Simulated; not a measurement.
# How the field shapes the ²⁷Al line of BaAlF₅

BaAlF₅ in the orthorhombic space group P2₁2₁2₁. The field gradients at the nuclei come from a PBEsol calculation by the program. ²⁷Al has spin 5/2. Drawn is its central transition under fast spinning, to second order in the quadrupolar coupling, with 0.51 ppm of broadening; dotted lines mark the isotropic shift.

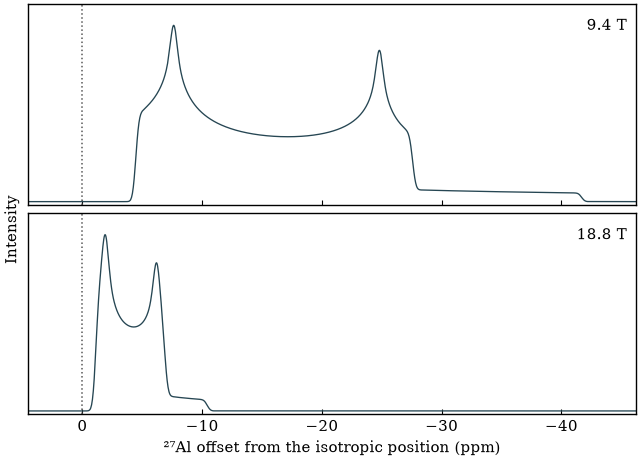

| site | neighbours | atoms in the computed cell | C_Q (MHz) | η |
| --- | --- | --- | --- | --- |
| Al | six F at 1.78 to 1.88 Å | 4 | 5.49 | 0.13 |

The steps and horns of the line aren't separate sites; they belong to crystallites turned differently against the field. The second-order effect pulls the line to the right of its isotropic position, the centre of gravity of Al by 16.7 ppm at 9.4 T and by 4.2 ppm at 18.8 T. In ppm it falls with the square of the field, so the line also narrows by the same factor, 4.0. NMR of BaAlF₅ has been measured on another structure (P2₁/c).

Measured cost: 25 s on 4 threads of Arm Neoverse V1, shared host (SCF and fields at the nuclei, PBEsol, BaAlF5, 28 atoms, k-mesh 4×3×2, cutoff 420 eV).
